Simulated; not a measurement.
**Where Cd_Ra puts its levels in the gap of RaF2 (Fm-3m)**

Wanted: the transition levels of a substitutional impurity in RaF2 (Fm-3m), from a cell of 48 host atoms with 1 Ra taken out and 1 Cd put in.

Method: place-levels on PBEsol runs: charge-transition levels and formation energies with image-charge correction and potential alignment at the atomic sites.

### 1. The structure

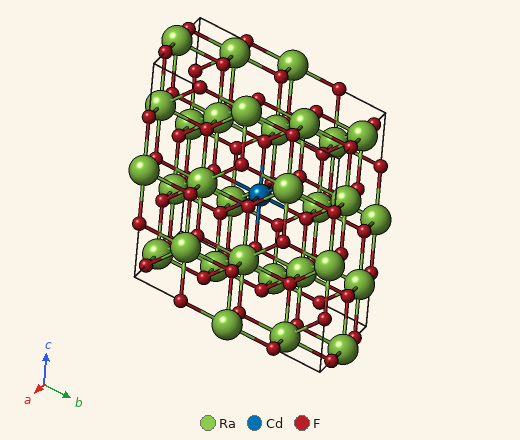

Start, viewed slightly off an axis; radium green, cadmium blue, fluorine red. Some periodic images of atoms are drawn too.

The cell holds 48 atoms: 15 Ra, 1 Cd and 32 F. Its edges and angles: a = 10.965 Å, b = 10.965 Å, c = 10.965 Å, α = 109.5°, β = 109.5°, γ = 109.5°. It derives from RaF2 (space group Fm-3m). Nearest the centre at fractional (0.750, 0.750, 0.500): Cd16 at 0.00 Å, F32 at 2.74 Å, F31 at 2.74 Å, F17 at 2.74 Å, F28 at 2.74 Å, F45 at 2.74 Å, F48 at 2.74 Å, F36 at 2.74 Å.

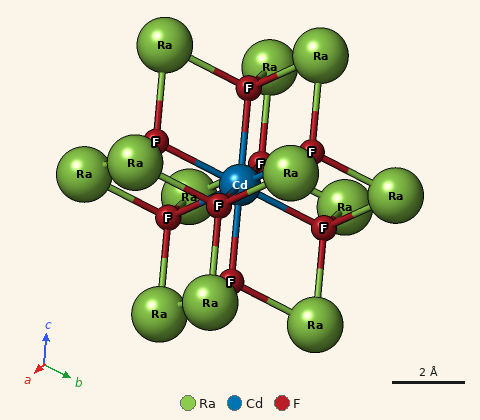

The atoms within 5 Å of the centre.

The host's dielectric constants go in as inputs: 2.45 for the electrons alone, 8.44 with the ions, from a response run on this crystal (DFPT, PBEsol) at that run's own cell.

The cell's shortest repeat is 11.0 Å.

### 2. What was run first

Levels follow from differences of total energies between charge states, each relaxed by itself.

The atoms start from small random displacements, which break the site symmetry. Forces are taken at one point at (¼, ¼, ¼). The cell holds 1 electron more than the neutral one, with a uniform background that keeps it neutral on the whole. The electron count is odd, so at least one spin is unpaired; this run locks the moment at 1 μB.

The sampling was tested on the host first: at the k-points planned (1x1x1 shifted 0.25 0.25 0.25) its energy lies 0.000 eV an atom from the dense-mesh value, under the bound of 0.02 eV set for this test; that bounds the host's error, not the defect's.

One of the inputs; charge, spin and start change from state to state.

File qm1_M1.relax/input.yaml:

```yaml
crystal:
  lattice:
    - [-6.33056001, 6.33056001, 6.33056001]
    - [6.33056001, -6.33056001, 6.33056001]
    - [6.33056001, 6.33056001, -6.33056001]
  atoms:
    - { symbol: Ra, position: [0.0, 0.0, 0.0] }
    - { symbol: Ra, position: [0.0, 0.25, 0.75] }
    - { symbol: Ra, position: [0.0, 0.5, 0.5] }
    - { symbol: Ra, position: [0.0, 0.75, 0.25] }
[... 2 atom lines left out ...]
    - { symbol: Ra, position: [0.25, 0.5, 0.25] }
[... 1 atom line left out ...]
    - { symbol: Ra, position: [0.5, 0.0, 0.5] }
    - { symbol: Ra, position: [0.5, 0.25, 0.25] }
    - { symbol: Ra, position: [0.5, 0.5, 0.0] }
    - { symbol: Ra, position: [0.5, 0.75, 0.75] }
    - { symbol: Ra, position: [0.75, 0.0, 0.25] }
[... 1 atom line left out ...]
    - { symbol: Ra, position: [0.75, 0.5, 0.75] }
    - { symbol: Ra, position: [0.75, 0.75, 0.5] }
    - { symbol: F, position: [0.0, 0.0, 0.75] }
[... 10 atom lines left out ...]
    - { symbol: F, position: [0.5, 0.75, 0.5] }
[... 2 atom lines left out ...]
    - { symbol: F, position: [0.75, 0.5, 0.5] }
    - { symbol: F, position: [0.75, 0.75, 0.25] }
[... 3 atom lines left out ...]
    - { symbol: F, position: [0.0, 0.75, 0.5] }
[... 6 atom lines left out ...]
    - { symbol: F, position: [0.5, 0.5, 0.25] }
[... 1 atom line left out ...]
    - { symbol: F, position: [0.75, 0.0, 0.5] }
[... 2 atom lines left out ...]
    - { symbol: F, position: [0.75, 0.75, 0.75] }
  supercell: [1, 1, 1]
  defects: [{ substitution: { at: 15, symbol: Cd } }]
total_charge: -1
basis:
  ecutwfc: 420
  xc_grid: 2
hamiltonian:
  xc: pbesol
kpoints:
  mp_grid: { grid: [1, 1, 1], shift: [0.25, 0.25, 0.25] }
magnetization:
  spin_polarized: true
  initial_magnetization: 1
  spin_locking: { lock_magnetization: hard }
scf:
  occupations: { method: fixed }
  max_iter: 80
output:
  forces: true
  charged_corrections: { epsilon: 2.45, static_epsilon: 8.44 }
relax:
  f_tol: 0.02
  max_steps: 80
  random_displacement: { seed: 7129 }
checkpoint:
  write: "../qm1_M1.relax.run"
  compress: false
  write_wavefunctions: true
  write_every: 100000
```

On the command line:

```bash
$ dft run input.yaml --threads 4 --pin off --max-ram 7536MiB --backend cpu --events-out ev --progress --plain --runs-dir out
```

The relaxed structure is kept and the sampling changed to a 2×2×2 shifted mesh.

The run of this state that the levels use, under PBEsol:

File qm1_M1.point/input.yaml:

```yaml
crystal:
  checkpoint: "../qm1_M1.relax.run"
  host: checkpoint
total_charge: -1
basis:
  ecutwfc: 420
  xc_grid: 2
hamiltonian:
  xc: pbesol
kpoints:
  mp_grid: { grid: [2, 2, 2], shift: [0.5, 0.5, 0.5] }
magnetization:
  spin_polarized: true
  initial_magnetization: 1
  spin_locking: { lock_magnetization: hard }
scf:
  occupations: { method: fermi_dirac, width: 0.01 }
  max_iter: 80
output:
  forces: true
  eigenvalues: true
  charged_corrections:
    epsilon: 2.45
    static_epsilon: 8.44
    defect_position: [0.75, 0.75, 0.5]
  eigenstates: { localisation: true }
  populations: true
  efg: {}
  band_densities: [{ bands: [v1, v1] }, { bands: [c1, c1] }]
  write_density: true
  write_potential: true
  volumetric_format: npy
  elf: true
checkpoint:
  read: "../qm1_M1.relax.run"
  write: "../qm1_M1.point.run"
  compress: false
  write_wavefunctions: false
  write_every: 100000
```

Relaxations under PBEsol at one point at (¼, ¼, ¼); times on 4 threads of Arm Neoverse V2, shared host:

```tsv
charge	moment (μB)	occupations	outcome	steps	largest displacement against the far atoms (Å)	time
−1	1	fixed	converged	9	0.44	4.5 min
0	0	fixed	converged	11	0.52	2.4 min
+1	1	fixed	not converged	-	-	2.5 min
+1	1	fermi-dirac	converged	5	0.33	6.1 min
```

Single points under PBEsol at a 2×2×2 shifted mesh; times on 4 threads of Arm Neoverse V2, shared host:

```tsv
charge	moment (μB)	occupations	outcome	time
−1	1	fermi-dirac	converged	3.2 min
0	0	fermi-dirac	converged	1.9 min
+1	1	fermi-dirac	converged	4.4 min
```

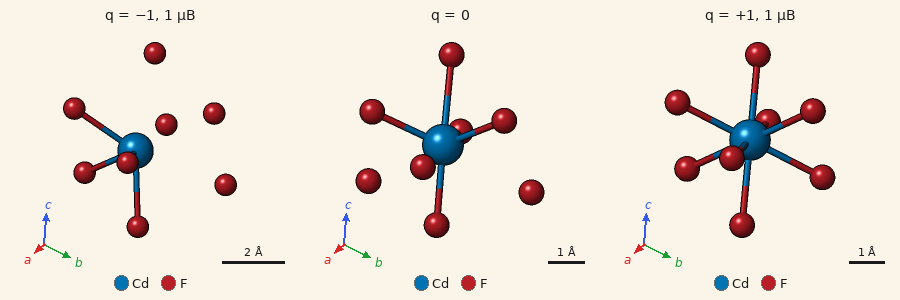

The structures near the centre after relaxation with PBEsol, by charge. Bonds to atoms that aren't drawn are left out.

Distances (Å) from Cd16 to the nearest atoms after relaxation with PBEsol:

```tsv
charge	moment (μB)	1.	2.	3.	4.	5.	6.
−1	1	F 2.49	F 2.50	F 2.50	F 2.50	F 3.28	F 3.28
0	0	F 2.28	F 2.28	F 2.29	F 2.30	F 2.59	F 2.67
+1	1	F 2.41	F 2.41	F 2.43	F 2.43	F 2.45	F 2.46
```

### 3. Placing the levels, PBEsol

A charged cell interacts with its images and the background, and its potential has another zero than the host's. place-levels removes the first by a point-charge model, screened by the static dielectric constant since the ions have relaxed around the charge, and the second by comparing potentials at atoms far from the defect.

The host is a run of the defect-free crystal in the same cutoffs, grids and k-points, so that basis and sampling errors cancel in part in the differences. Its band edges come from a run of the primitive cell that searches the zone for them. Chemical potentials are energies per atom of Ra (Im-3m) and Cd (hcp), run with the same functional and cutoff.

File levels.point.yaml:

```yaml
host:
  run: host.point.run
  levels_from: { run: edges.point.run }
states: [qm1_M1.point.run, q0.point.run, qp1_M1.point.run]
geometry_from:
  qm1_M1.point.run: qm1_M1.relax.run
  q0.point.run: q0.relax.run
  qp1_M1.point.run: qp1_M1.relax_smeared.run
chemical_potentials:
  Ra:
    energy: -15185.396191
    dataset: "<sha256 of the dataset>"
  Cd:
    energy: -8184.064805
    dataset: <sha256 of the dataset>
epsilon: 2.45
static_epsilon: 8.44
vertical:
  - { from: qm1_M1.point.run, to: qm1_M1.point_neutral.run }
  - { from: qp1_M1.point.run, to: qp1_M1.point_neutral.run }
```

On the command line:

```bash
$ dft place-levels levels.point.yaml -- --threads 4 --pin off --max-ram 7536MiB
```

Numbers of over 12 decimals in the logs are rounded to 6 here.

The log of the run:

```text
[... repeated set-up lines and file paths are left out, and long positions are rounded to six places ...]
(+1/0) 0.028 eV above the valence edge, 5.971 eV under the conduction edge
(0/-1) 4.792 eV above the valence edge, 1.207 eV under the conduction edge
formation energy of charge +1: +5.789 eV with the Fermi level at the valence edge
formation energy of charge 0: +5.817 eV with the Fermi level at the valence edge
formation energy of charge -1: +10.609 eV with the Fermi level at the valence edge
vertical -1 to 0: no energy, since no alignment is typed
  the change from vertical[0].from (qm1_M1.point.run) to vertical[0].to (qm1_M1.point_neutral.run): by its potential at epsilon 2.45 it stands at 0.750 0.730 0.480, with an rms radius of about 1.6 Å (0.9 0.9 0.9 Å across the planes of the cell's vectors); [...]
vertical +1 to 0: no energy, since no alignment is typed
  the change from vertical[1].from (qp1_M1.point.run) to vertical[1].to (qp1_M1.point_neutral.run): by its potential at epsilon 2.45 it stands at 0.749 0.750 0.499, with an rms radius of about 3.4 Å (2.0 2.0 2.0 Å across the planes of the cell's vectors); [...]
  edges by pbesol of host.levels_from (edges.point.run), its mesh sampled to repeats of 35.81 Å (the valence edge +0.039 eV and the conduction edge -0.538 eV from those of the host's own run), gap 5.999 eV; the host is sampled to repeats of 25.32 Å
  the defect's cells are sampled to repeats of 25.32 Å, like sampling
  charge +1: -261670.2934 eV with its correction of -0.202 eV, at epsilon 8.44, aligned at sites: -0.4472 eV, mean over 3 atomic sites at or beyond 5.48 Å from the defect at [0.7500, 0.7500, 0.5000], with +0.000000 for the charge's moments and without [...]
  states[2] (qp1_M1.point.run): levels filled in part (TS 0.017 eV): its energy is of no whole electron's
  charge 0: +0.000 eV for its dipole among its images, +0.000 omitted
  charge -1: -261655.7465 eV with its correction of +0.470 eV, at epsilon 8.44, aligned at sites: -0.2248 eV, mean over 3 atomic sites at or beyond 5.48 Å from the defect at [0.7500, 0.7500, 0.5000], with +0.000000 for the charge's moments and without [...]
  of states[2] (qp1_M1.point.run): it parts from the run at its places by a charge that spreads by about 2 Å along one vector (1.6 Å or more is wide), by its potential at epsilon 2.45, taken for that of held ions (one typed too small widens it), where the [...]
  of states[1] (q0.point.run): its alignment with the host at atomic sites is doubtful: the cell is too small to show whether the defect's potential has decayed: take a larger one
  of states[0] (qm1_M1.point.run): its alignment with the host at atomic sites is doubtful: the cell is too small to show whether the defect's potential has decayed: take a larger one
  vertical[1].from (qp1_M1.point.run): levels filled in part (TS 0.017 eV): its energy is of no whole electron's
  of vertical[1].from (qp1_M1.point.run): it parts from the run at its places by a charge that spreads by about 2 Å along one vector (1.6 Å or more is wide), by its potential at epsilon 2.45, taken for that of held ions (one typed too small widens it), where [...]
```

It took 0.29 s on 4 threads of Arm Neoverse V2, shared host.

Levels between the charges placed, in eV above the valence top:

```tsv
	gap (eV)	(+1/0)	(0/−1)
PBEsol	6.00	0.03	4.79
```

Corrections by state:

```tsv
charge	moment (μB)	image terms and alignment (eV)	band filling (eV)	ε used	over the lowest of its charge, as the program ranks them, band filling apart (eV)
+1	1.0	-0.202	-	8.44	0.000
0	0.0	0.000	-	-	0.000
−1	1.0	0.470	-	8.44	0.000
```

The charged structures listed were also run neutral, and place-levels reads from each pair, by the potential or the spins, how wide the charge is by which they differ; that can be the carrier of either run.

```tsv
charge	rms radius (Å)	spread where it is widest against the cell (Å)	wide from (Å)	reading
+1	3.4	2.00	1.55	wide
−1	1.6	0.91	1.55	narrow
```

The neutral runs of these pairs need not share the spin of the lowest neutral state, and very wide values only mean spread over the cell.

From the program's caveats on the states, each cut to its opening words:

- charge +1 (1 μB): it parts from the run at its places by a charge that spreads by about 2 Å along one vector (1.6 Å or more is wide), by its potential at epsilon 2.45, taken for [...]
- charge +1 (1 μB), 0, −1 (1 μB): its alignment with the host at atomic sites is doubtful: the cell is too small to show whether the defect's potential has decayed: take a larger one

Chemical potentials of the elements' reference phases, run alike. Formation energies (elemental references), with the Fermi level at the valence top and at the conduction bottom (gap 6.00 eV):

```tsv
charge	at valence top (eV)	at conduction bottom (eV)	correction included (eV)
+1	5.79	11.79	-0.20
0	5.82	5.82	0.00
−1	10.61	4.61	0.47
```

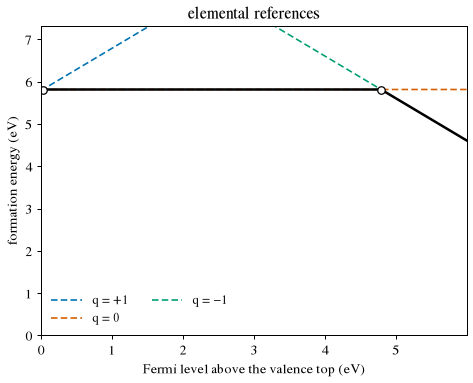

Formation energy against Fermi level; the thick line follows the lowest charge state and circles mark the transition levels.

### 4. Outcome

| Property | Result |
| --- | --- |
| gap of the host | 6.00 eV (PBEsol) |
| level (plus 1/0) | 0.03 eV above the valence top |
| level (0/minus 1) | 4.79 eV above the valence top |
| lowest of the charges placed, just above the valence top (0.02 eV) | +1 |
| lowest of the charges placed, just below the conduction bottom (0.02 eV) | −1 |
| lowest formation energy at mid-gap of the charges run, elemental references | 5.82 eV |

**Reading.** Of the charges placed (−1, 0 and +1), the lowest changes at 0.03 eV (+1/0) and 4.79 eV (0/−1) above the valence top, in a gap of 6.00 eV. (+1/0) lies nearer to a band edge than the share of the finite-size correction in it (0.20 eV), and that correction holds for a localised charge alone. (+1/0) lies 0.03 eV from a band edge, less than the doubt on such levels. Charges above +1 and below −1 were not placed, so these runs say nothing of levels that involve them. States placed: +1 at 1 μB; 0 at 0 μB; −1 at 1 μB. Other spin states or structures, where not listed, weren't placed. Cd is taken at its element; compounds, which aren't counted here, bound the chemical potentials and would shift these formation energies. The program doubts the alignment of potentials for at least one state, a sign that the cell is small. Limits: PBEsol makes the gap too small and tends to spread out bound carriers; where a gas molecule sets a chemical potential or the host's formation energy, its binding is uncorrected; spin–orbit coupling, which can matter with heavy atoms, is left out.

[Logs are printed without paths, hosts, clocks, repeated set-up lines and the standing remarks that a program may print on its own settings, such as how far it seeks lower states.]

[Hosts, paths, dates, database ids (printed as entryN), source tags and the programs' standing remarks are cut or masked in the printed files.]

[Where a table of states has a column of steps, it counts the stored structures, which are thinned; the runs took as many ionic steps or more.]

[A defect's name tells the site on which it was built; relaxed atoms can leave that site.]

[For some hosts the program warned that the k-mesh of the response run may be too coarse for force constants and the static dielectric constant; such warnings are not shown here.]
